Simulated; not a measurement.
# The band structure of CsCdCl₃ by LDA and HSE06

CsCdCl₃, cubic, space group Pm3̄m (No. 221), a = 5.200 Å. The same cell and path were run with LDA and HSE06. Each set has its zero at its own valence-band top.

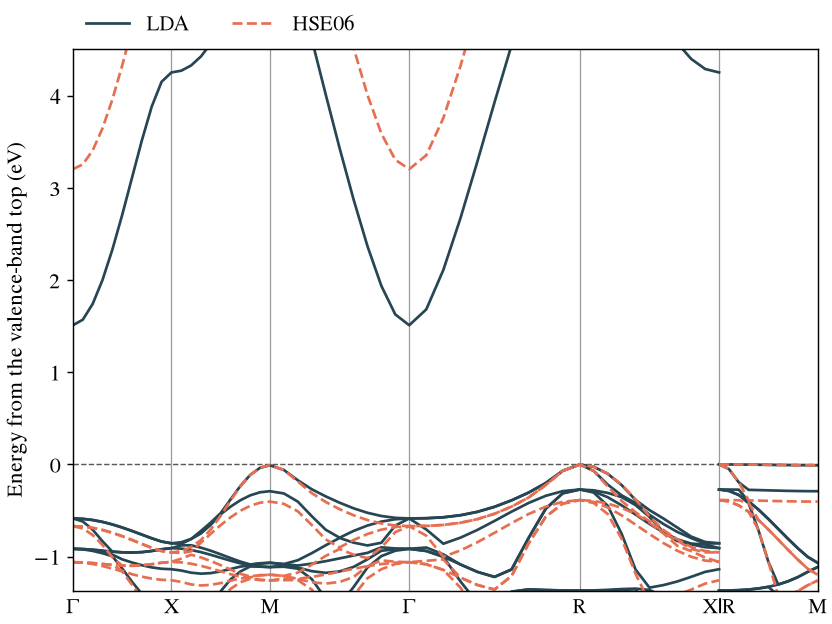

| functional | gap on the path (eV) | smallest vertical gap (eV) | valence top | conduction bottom |
| --- | --- | --- | --- | --- |
| LDA | 1.51 | 2.10 | R | Γ |
| HSE06 | 3.20 | 3.87 | R | Γ |

HSE06 gives the widest gap on this path, 3.20 eV, and LDA the narrowest, 1.51 eV: 1.69 eV apart. Both band edges stay at the same points. The run leaves out spin–orbit coupling, which splits some of these bands by up to a few tenths of an eV.

Unless a measurement is named, the values are calculated.

Run times and hardware (SCF and bands, CsCdCl3, 5 atoms, k-mesh 4×4×4, cutoff 420 eV), all on 4 threads of Arm Neoverse V1, shared host:

| level | wall time |
| --- | --- |
| LDA | 13 s |
| HSE06 | 7.3 min |
